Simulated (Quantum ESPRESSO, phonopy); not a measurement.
# RbCl: free energy at 300 K against volume, fitted and tested on a withheld row

The database entry behind the starting cell differs from later determinations by our own check (about 0.5 % short), so it need not match the best structure at ambient conditions.

System: RbCl, 1 Rb and 1 Cl in the cell, space group Fm-3m. From the study “Grüneisen parameters and expansion of RbCl (Fm-3m)”.

Method: DFT PBE, scalar-relativistic, plane waves, GBRV ultrasoft pseudopotentials (Quantum ESPRESSO 7.5). Settings shared by all rows: cutoff 40 Ry. The supercell is 7.9 Å across at its narrowest and was not tested against a larger one: only its own wavevectors are exact, and acoustic branches between them, with the entropy at low temperature, can be off.

Computed values, one withheld:

```csv
volume (Å³/atom),free energy at 300 K (meV/atom)
36.782,7.35
37.533,4.12
38.284,2.15
39.034,1.32
39.785,1.45
40.723,?
```

**Question.** What free energy at 300 K should the row at volume = 40.723 Å³/atom hold? Fit a suitable law to the other rows.

**Law.** Energy against volume follows the Birch–Murnaghan form, which is a polynomial in the Eulerian strain: second order (which fixes B′ at 4), a parabola in t = (V/39.034)^(−2/3) − 1. In symbols, E = c0 + c1 t + c2 t², with free energy at 300 K in meV/atom.

**Fit.** Least squares on 5 rows gives c0 = 1.2994, c1 = 25.9283 and c2 = 3059.22.

```csv
volume (Å³/atom),t,computed,fit,computed − fit
36.782,0.040412,7.35,7.343,0.007
37.533,0.026486,4.12,4.132,-0.012
38.284,0.013018,2.15,2.155,-0.005
39.034,0,1.32,1.299,0.021
39.785,-0.012624,1.45,1.460,-0.010
```

The slope vanishes at t = -0.004238, so the minimum lies at V = 39.034 × (1 + t)^(−3/2) = 39.28 Å³/atom. There B = V d²E/dV² = (4/9)(1 + t)² (d²E/dt²) / V = 11 GPa.

**Prediction.** At volume = 40.723 Å³/atom, t = -0.027845, so the law predicts 2.949 meV/atom. The computed value is 2.81 meV/atom, 0.139 below the prediction. The row lies beyond the fitted rows, so this is an extrapolation. The miss is 11 times the rms residual of the fit, 0.012.

So the prediction fails: the law follows the fitted rows but not this one.

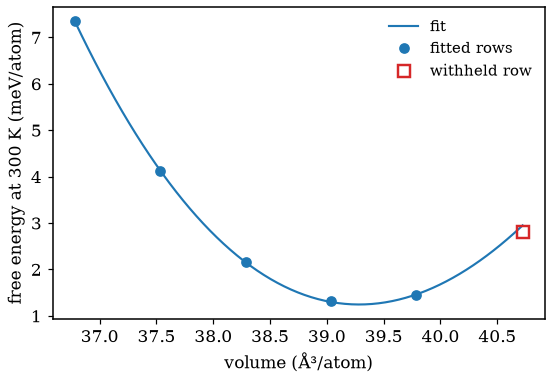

The rows, the fitted law and the withheld row.

Wall times in the study that this comes from, which may hold more runs than are used here (PBE, RbCl, cutoff 40 Ry), on shared hosts:

| program | run | atoms | k-mesh | supercell | hardware | runs | wall time |
| --- | --- | --- | --- | --- | --- | --- | --- |
| Quantum ESPRESSO's pw.x | SCF | 2 | 6×6×6 | – | 4 MPI ranks of Intel Xeon Platinum 8488C (Sapphire Rapids) | 7 | 3.7 to 5 s each |
| Quantum ESPRESSO's pw.x | cell relaxation | 2 | 6×6×6 | – | 4 MPI ranks of Intel Xeon Platinum 8488C (Sapphire Rapids) | 1 | 23 s |
| Quantum ESPRESSO's ph.x | phonons by linear response | 2 | 6×6×6 | – | 4 MPI ranks of Intel Xeon Platinum 8488C (Sapphire Rapids) | 6 | 50 to 66 s each |
| Quantum ESPRESSO's pw.x | SCF | 16 in the unit cell | 2×2×2 | 2×2×2 | 2 MPI ranks of Intel Xeon Platinum 8488C (Sapphire Rapids) | 7 | 1.8 to 2.4 min each |

Each time is that of one step. Some steps read the files of earlier runs, which need not all be listed here.

[Logs are printed without paths, hosts, clocks, repeated set-up lines and the standing remarks that a program may print on its own settings, such as how far it seeks lower states.]

[Hosts, paths, dates, database ids (printed as entryN), source tags and the programs' standing remarks are cut or masked in the printed files.]

[A step with changed settings may run another functional than the one named; its input shows which.]
